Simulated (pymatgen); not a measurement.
# CdB₂O₄ seen with X-rays and with neutrons

CdB₂O₄ in the orthorhombic space group Pccn, a = 8.300 Å, b = 14.004 Å and c = 5.083 Å (computed by DFT). The two patterns below are simulations from the same structure, for Cr Kα radiation (2.2910 Å) and neutrons of 1.909 Å (without magnetic scattering). The axis d doesn’t depend on the wavelength, so lines of the same planes stand at the same place.

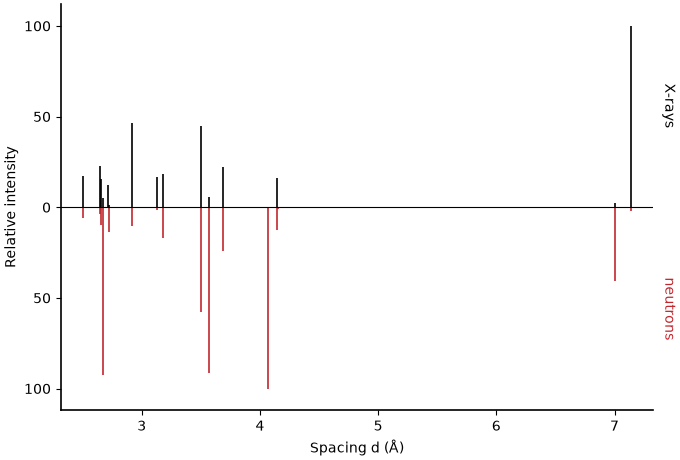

In the range that both cover, (110) (d = 7.140 Å) is the strongest line with X-rays and (130) (d = 4.069 Å) with neutrons. (240) goes from 5 % with X-rays to 93 % with neutrons. (110) goes from 100 % with X-rays to 2 % with neutrons. X-rays scatter from electrons, so Cd with 48 of them outweighs B with 5, and the atoms' scattering falls off towards small d. Neutrons scatter from nuclei, without such a fall-off, and with scattering lengths that have nothing to do with the number of electrons: 4.9 fm for Cd, 5.8 fm for O and 5.3 fm for B. The X-ray pattern was computed with B factors of 0.9 to 2.5 Å², the neutron pattern with the atoms at rest. Both patterns are scaled to their strongest line in the range shown; lines under about 0.5 % are missing. The structure is taken as given: this run doesn't tell whether it is the form that the compound takes at room conditions.

Wall times of the underlying runs (pymatgen, CdB2O4), all on 1 thread of Arm Neoverse N1, shared host:

| run | wall time |
| --- | --- |
| X-ray powder pattern | 2.5 s |
| neutron powder pattern | 2.5 s |
